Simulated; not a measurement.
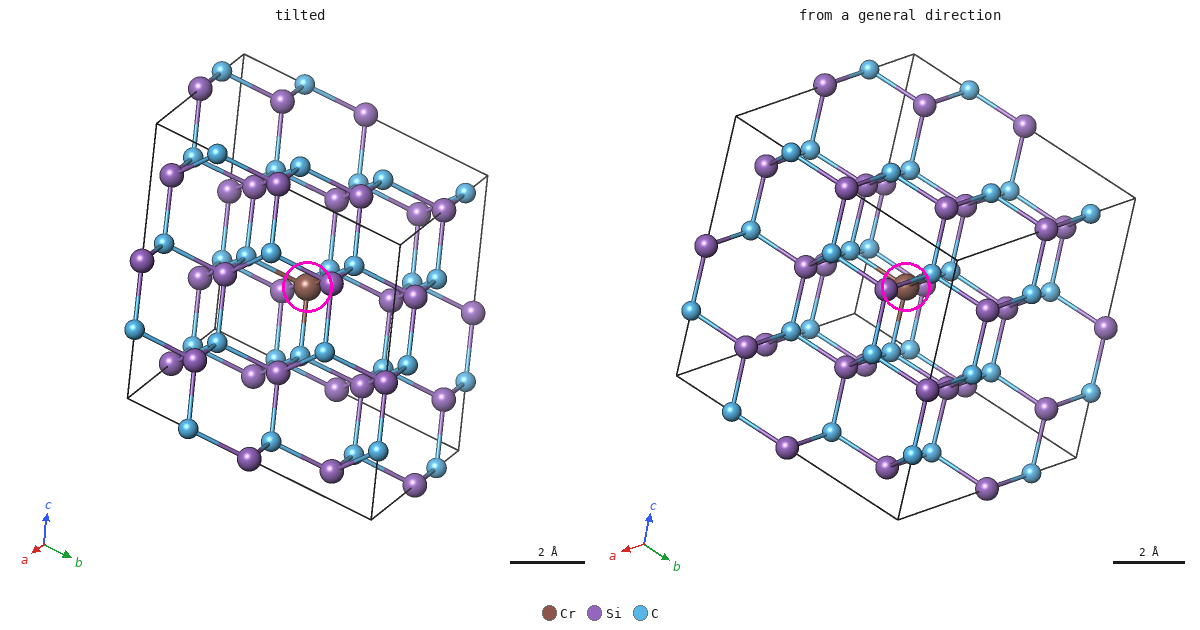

Ball-and-stick representation of a periodic structure, projected slightly off an axis and from a general direction. The box is the supercell; atoms on or close to its faces, edges and corners are drawn wherever they repeat. The host is SiC, in a cell of 32 sites, and the cell carries a charge of +1. A ring marks the defect's site.

Question: Spot the defect.

Answer: Chromium on a silicon site (a substitutional impurity). It is bonded to four C in a tetrahedral arrangement at about 1.9 Å.

All computed values are from DFT PBE, scalar-relativistic, plane waves, PAW. Settings: a 420 eV plane-wave basis, k-grid 2×2×2, Gaussian smearing of 0.01 eV, collinear spins.

Question: Does the calculation give a net moment?

Answer: Yes, 1.0 μB in the cell.

The atoms were relaxed in the host's cell with the program, DFT PBE, scalar-relativistic, plane waves, PAW.

Timing: the PBE relaxation behind this (32 atoms in its input) took 28 s of wall time on 4 threads of Arm Neoverse N1, with a peak memory of 0.98 GiB. The machine was shared, so the time is rough. The program was a development build.
